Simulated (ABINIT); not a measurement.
# CsPbCl₃: electron bands

CsPbCl₃, cubic, space group Pm3̄m (No. 221), a = 5.605 Å. These bands were taken from a PBEsol calculation by ABINIT (a plane-wave cutoff of 871 eV). Dots are the computed points. Zero is the top of the valence band.

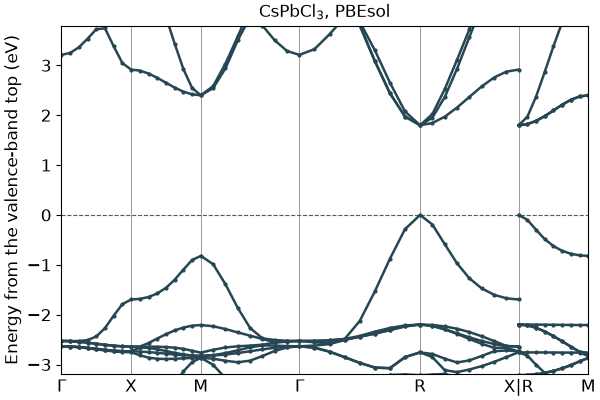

**Where on the path is the highest filled state?** At R.

**Where does the lowest empty state lie?** At R.

**Is the gap on this path direct, and how large is it?** Direct, 1.80 eV.

PBEsol as a rule gives too small a gap, so the measured one is probably larger. The run leaves out spin–orbit coupling, which for Pb splits and shifts bands noticeably.

Wall times in the study that this comes from, which may hold more runs than are used here (ABINIT, PBEsol, CsPbCl3, 5 atoms, cutoff 32 Ha), all on 8 MPI ranks of Arm Neoverse V2, shared host:

| run | k-mesh | wall time |
| --- | --- | --- |
| SCF | 4×4×4 | 35 s |
| bands | – | 60 s |

Each time is that of one step. Some steps read the files of earlier runs, which need not all be listed here.
